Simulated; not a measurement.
# Effective band structure of Ba3MgNb2O9, part 2 of 2

Wanted: the spectral function A(k,E) of Ba3MgNb2O9 along the parent's path. Spin–orbit coupling is left out of the bands unless a step names it.

DFT, LDA, plane-wave PAW, default files, scalar-relativistic.

So far: Set-up; Effective bands.

## Step 2: Effective bands (continued)

Sums over each group's atoms; a table of it gives point samples, which can step over narrow peaks. DOS of the group against E, zero at the valence-band maximum; 7 of 15 lines; values in states/eV:

| E (eV) | O7: O 2p | O13: O 2p | Ba2: Ba 5p | Ba1: Ba 5p | Nb4: Nb 4d | Ba2: Ba 6p | O7: O 2s |
| --- | --- | --- | --- | --- | --- | --- | --- |
| -25.0 | 0.00406 | 0.00174 | 4.0e-5 | 0 | 0.00325 | 0 | 0.00114 |
| -22.5 | 0 | 0 | 0 | 0 | 0 | 0 | 0 |
| -20.0 | 0 | 0 | 0 | 0 | 0 | 0 | 0 |
| -17.5 | 0 | 0 | 0 | 0 | 0 | 0 | 0 |
| -15.0 | 0 | 0 | 0 | 0 | 0 | 0 | 0 |
| -12.5 | 0 | 0 | 0 | 0 | 0 | 0 | 0 |
| -10.0 | 0.775 | 0.393 | 18.0 | 5.27 | 0.316 | 0 | 0.392 |
| -7.5 | 0 | 0 | 0 | 0 | 0 | 0 | 0 |
| -5.0 | 0 | 0 | 0 | 0 | 0 | 0 | 0 |
| -2.5 | 7.78 | 1.57 | 0 | 0 | 2.26 | 0.349 | 0.0616 |
| 0.0 | 2.23 | 1.46 | 0 | 0 | 0.00269 | 0.00381 | 9.7e-4 |
| 2.5 | 0 | 0 | 0 | 0 | 0 | 0 | 0 |
| 5.0 | 0.00153 | 4.0e-4 | 0 | 0 | 0.00987 | 9.9e-6 | 0.00132 |

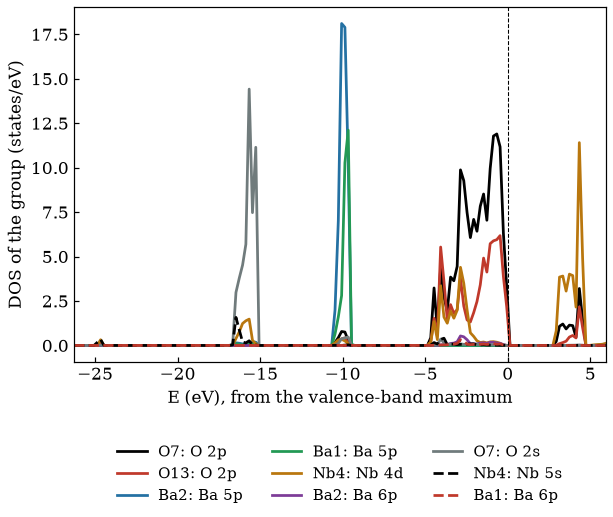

DOS of the group against E.

This run's widths, added to any smearing of the DOS itself: Gaussian 0.6 eV, Lorentzian 0.2 eV. Intensity against binding energy, zero at the valence-band maximum; values in % of the maximum within 13 eV:

| binding energy (eV) | 21.2 eV | 150 eV | 1253.6 eV | 1486.7 eV | 5950 eV |
| --- | --- | --- | --- | --- | --- |
| 0.0 | 34.6 | 34.8 | 2.29 | 1.73 | 0.260 |
| 2.5 | 85.9 | 69.4 | 11.6 | 9.37 | 1.81 |
| 5.0 | 6.88 | 5.49 | 1.22 | 1.02 | 0.337 |
| 7.5 | 0.474 | 0.715 | 0.703 | 0.686 | 0.629 |
| 10.0 | - | 39.5 | 95.7 | 95.7 | 95.6 |
| 12.5 | - | 0.811 | 0.800 | 0.765 | 0.624 |
| 15.0 | - | 42.3 | 21.3 | 18.6 | 7.35 |
| 17.5 | - | 2.25 | 1.22 | 1.08 | 0.491 |
| 20.0 | - | 0.352 | 0.236 | 0.217 | 0.159 |
| 22.5 | - | 0.264 | 0.333 | 0.328 | 0.401 |
| 25.0 | - | 12.2 | 25.2 | 25.4 | 35.8 |

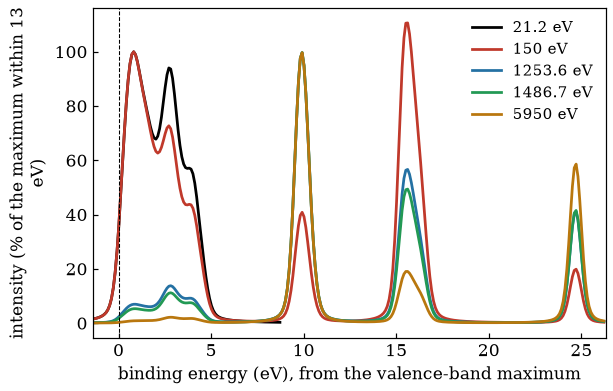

Intensity, plotted against binding energy.

Maxima picked by a test of local sharpness, so broad peaks and shoulders can be missing; peaks within 0.45 eV of a curve's cut are left out. Valence peaks, by row:

| photon energy (eV) | binding energy (eV) | height (% of the maximum within 13 eV) | main shell | its share (%) |
| --- | --- | --- | --- | --- |
| 21.2 | 2.741 | 94.29 | O 2p | 66.75 |
| 21.2 | 0.7911 | 100 | O 2p | 97.56 |
| 150 | 24.69 | 20.01 | Ba 5s | 95.16 |
| 150 | 15.59 | 111.2 | O 2s | 97.15 |
| 150 | 9.891 | 40.89 | Ba 5p | 76.8 |
| 150 | 2.691 | 72.71 | O 2p | 87.88 |
| 150 | 0.7911 | 100 | O 2p | 98.65 |
| 1254 | 24.69 | 41.41 | Ba 5s | 98.58 |
| 1254 | 15.59 | 56.85 | O 2s | 92.36 |
| 1254 | 9.891 | 100 | Ba 5p | 96.93 |
| 1254 | 2.791 | 13.8 | Nb 4d | 66.47 |
| 1254 | 0.8911 | 6.965 | O 2p | 81.06 |
| 1487 | 24.69 | 41.81 | Ba 5s | 98.75 |
| 1487 | 15.59 | 49.57 | O 2s | 92.17 |
| 1487 | 9.891 | 100 | Ba 5p | 97.39 |
| 1487 | 2.791 | 11.19 | Nb 4d | 67.83 |
| 5950 | 24.69 | 59 | Ba 5s | 99.45 |
| 5950 | 15.59 | 19.14 | O 2s | 88.84 |
| 5950 | 9.891 | 100 | Ba 5p | 99.16 |

The intensity has structure finer than the step of the table below, so its rows give means over 2.5 eV, whole bins alone (the curve runs from -26.3 to 1.38 eV). Peaks (eV: height): Nb L-beta2 -15.92: 28.3, -3.12: 99.9; Mg L2,3 -24.72: 13.8, -16.12: 84.1, -4.42: 99.4; O K -0.82: 99.8; O K, E along x -0.82: 100; O K, E along y -0.82: 100.

Shapes are the site's partial DOS without matrix elements, which overweights lines from ligand s bands. Intensity against emission energy less the core level's binding energy, zero at the valence-band maximum; means over each step; values in % of the unpolarised maximum:

| emission energy less the core level's binding energy (eV) | Nb L-beta2 | Mg L2,3 | O K | O K, E along x | O K, E along y | O K, E along z |
| --- | --- | --- | --- | --- | --- | --- |
| -25.0 | 1.73 | 4.82 | 0.165 | 0.166 | 0.166 | 0.163 |
| -22.5 | 1.21 | 0.0147 | 0.0239 | 0.0239 | 0.0239 | 0.0238 |
| -20.0 | 1.99 | 0.00131 | 0.0261 | 0.0261 | 0.0261 | 0.0261 |
| -17.5 | 11.2 | 12.9 | 0.0632 | 0.0632 | 0.0632 | 0.0631 |
| -15.0 | 17.7 | 24.4 | 0.149 | 0.150 | 0.150 | 0.146 |
| -12.5 | 4.47 | 0.00203 | 0.110 | 0.109 | 0.109 | 0.110 |
| -10.0 | 7.38 | 1.06 | 2.06 | 2.07 | 2.07 | 2.04 |
| -7.5 | 7.82 | 0.00538 | 0.355 | 0.355 | 0.355 | 0.355 |
| -5.0 | 43.2 | 37.9 | 12.8 | 12.8 | 12.8 | 12.8 |
| -2.5 | 77.4 | 19.4 | 62.0 | 62.1 | 62.1 | 62.0 |
| 0.0 | 16.0 | 1.10 | 46.6 | 46.6 | 46.6 | 46.6 |

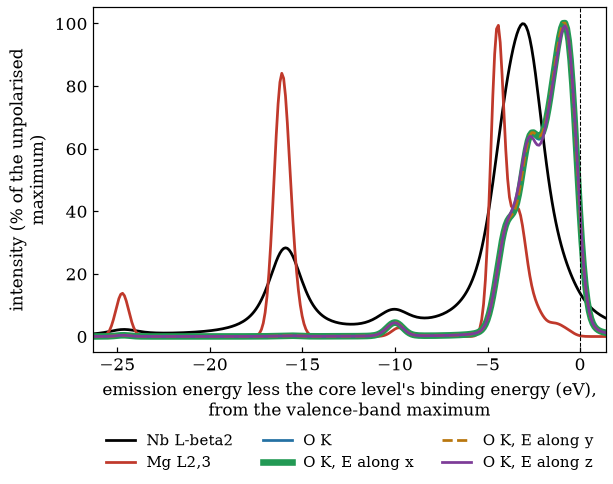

Intensity against emission energy less the core level's binding energy.

Shapes are the site's partial DOS without matrix elements, which overweights lines from ligand s bands. Emission peaks, by row:

| line | energy (eV) | height (%) |
| --- | --- | --- |
| Nb L-beta2 | -15.89 | 28.34 |
| Nb L-beta2 | -10.04 | 8.717 |
| Nb L-beta2 | -3.091 | 100 |
| Mg L2,3 | -24.74 | 13.87 |
| Mg L2,3 | -16.09 | 84.24 |
| Mg L2,3 | -4.441 | 100 |
| Mg L2,3 | -3.441 | 41.44 |
| O K | -2.591 | 64.69 |
| O K | -0.8411 | 100 |
| O K, E along x | -2.541 | 65.22 |
| O K, E along x | -0.8411 | 100.3 |
| O K, E along y | -2.541 | 65.22 |
| O K, E along y | -0.8411 | 100.3 |
| O K, E along z | -2.691 | 64.05 |
| O K, E along z | -0.8411 | 99.32 |

Table of broadened DOS, unweighted empty DOS by E, zero at the valence-band maximum; read off at these points:

| E (eV) | broadened DOS, unweighted empty DOS (states/eV/cell) |
| --- | --- |
| 2.000 | 5.7e-4 |
| 2.250 | 0.0145 |
| 2.500 | 0.175 |
| 2.750 | 0.978 |
| 3.000 | 2.82 |
| 3.250 | 4.62 |
| 3.500 | 5.37 |
| 3.750 | 5.80 |
| 4.000 | 7.03 |
| 4.250 | 9.15 |
| 4.334 | 9.40 |
| 4.500 | 7.93 |
| 4.750 | 3.47 |
| 5.000 | 0.934 |
| 5.250 | 0.630 |

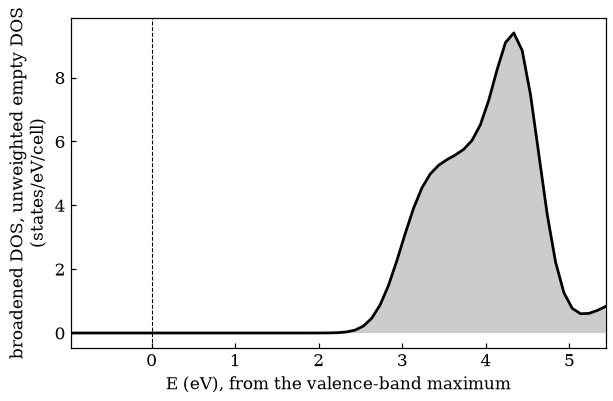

Broadened DOS, unweighted empty DOS against E.

Recipe: projected DOS times atomic cross section and asymmetry factor (unpolarised light, 54.7° from the beam), occupied states only, Fermi edge at 77 K, a Lorentzian width of 0.2 eV growing by 0 eV per eV of binding energy, and a resolution of 0.6 eV. Curves are cut 10 eV under the photon energy, above any shell that the free atom's threshold puts out of reach, or at the lower edge of the window: 8.8 eV at 21.2 eV, 26.3 eV at 150 eV, 26.3 eV at 1253.6 eV, 26.3 eV at 1486.7 eV and 26.3 eV at 5950 eV. A star in tables and legends marks shells that hold the states left over by the projection (1.3 % of the filled ones), a stand-in for orbitals that the files don't project on. Matrix elements of the solid and inelastic losses aren't modelled, nor non-dipole terms, which matter above 3 keV.

How the area divides among the shells (%):

| shell | 21.2 eV | 150 eV | 1253.6 eV | 1486.7 eV | 5950 eV |
| --- | --- | --- | --- | --- | --- |
| Ba 5s | 0.0 | 3.1 | 13.8 | 14.9 | 27.1 |
| Ba 5p | 0.0 | 6.3 | 39.7 | 42.8 | 55.7 |
| Nb 4d | 17.8 | 3.7 | 9.0 | 8.0 | 1.8 |
| O 2s | 0.0 | 29.7 | 29.7 | 27.7 | 13.2 |
| O 2p | 82.1 | 56.8 | 6.7 | 5.3 | 0.6 |

Cross sections used, in Mb an electron:

| shell | 21.2 eV | 150 eV | 1253.6 eV | 1486.7 eV | 5950 eV |
| --- | --- | --- | --- | --- | --- |
| Ba 5s | - | 0.044 | 0.0019 | 0.0014 | 1.1e-4 |
| Ba 5p | - | 0.029 | 0.0018 | 0.0014 | 7.3e-5 |
| Nb 4d | 5.1 | 0.044 | 0.0011 | 6.5e-4 | 5.9e-6 |
| O 2s | - | 0.15 | 0.0015 | 9.4e-4 | 1.8e-5 |
| O 2p | 2.7 | 0.098 | 1.2e-4 | 6.3e-5 | 3.1e-7 |

At this lattice the functional leaves a pressure of -6.6 GPa, which narrows the bands against the functional's own equilibrium. The starting moments died away, so the state found is non-magnetic.

## Step 3: Results

* least gap of the main run, on its meshes and path: 2.78 eV
* valence top among the solved points: 0.00 eV, weight 0.99 at (0.50, 0.50, 0.50) of the small cell's zone
* conduction bottom among the solved points: 2.78 eV, weight 0.65 at (0.00, 0.00, 0.00) of the small cell's zone
* weight of the stored levels near the edges (6 eV each way at most) held by levels of under half a state: 23 %, in 15.2 levels a point
* strongest listed peak within 13 eV of the zero, at 1486.7 eV: 9.9 eV binding, mostly Ba 5p
* strongest listed peak within 13 eV of the zero, at 21.2 eV: 0.8 eV binding, mostly O 2p
* Nb 4d centre of the filled part: -5.76 eV (3.3 states an atom)

**Reading.** In Ba3MgNb2O9, 37 % of the unfolded weight of the stored levels near the edges (6 eV each way at most) lies in levels of weight 0.8 or more, which follow one band of the small cell, and 23 % in levels under 0.5 (counting the strongest levels, 40 or so a point); close or degenerate levels can share a band's weight without a visible splitting, and the cell has a gap of 2.78 eV. At 1486.7 eV the valence spectrum has its highest listed peak within 13 eV at 9.9 eV (Ba 5p). The shell named is the one with most of the intensity, cross sections included, not always the one with most states there. Spin–orbit coupling is left out, which matters for the heavy atoms here. Semilocal Kohn–Sham gaps are too small. The cell isn't relaxed at this level (forces up to 0.39 eV/Å). The small cell is a construct: the lattice that results if the sites told apart by the superstructure are taken as alike. No such crystal need exist. Point labels of the unfolded spectra are those of the small cell's ideal zone; band tables of other cells use their own zones, and a strained cell shifts the points a little. In an ordered cell, fractional weights come from the new period, which folds the small cell's bands onto each other and mixes them.

The run (SCF, states at listed k-points, bands and DOS, LDA, spin-polarised, Ba3MgNb2O9, 15 atoms, k-mesh 6×6×4, cutoff 420 eV, dense mesh 6×6×6) took 1.8 min on 4 threads of Intel Xeon Platinum 8488C (Sapphire Rapids), shared host.

[Hosts, paths, dates, database ids (printed as entryN), source tags and the programs' standing remarks are cut or masked in the printed files.]

[Maps of the electrostatic potential energy from the program leave out the sawtooth potential of an applied field or a dipole correction, so their vacuum need not be flat; work functions include it.]
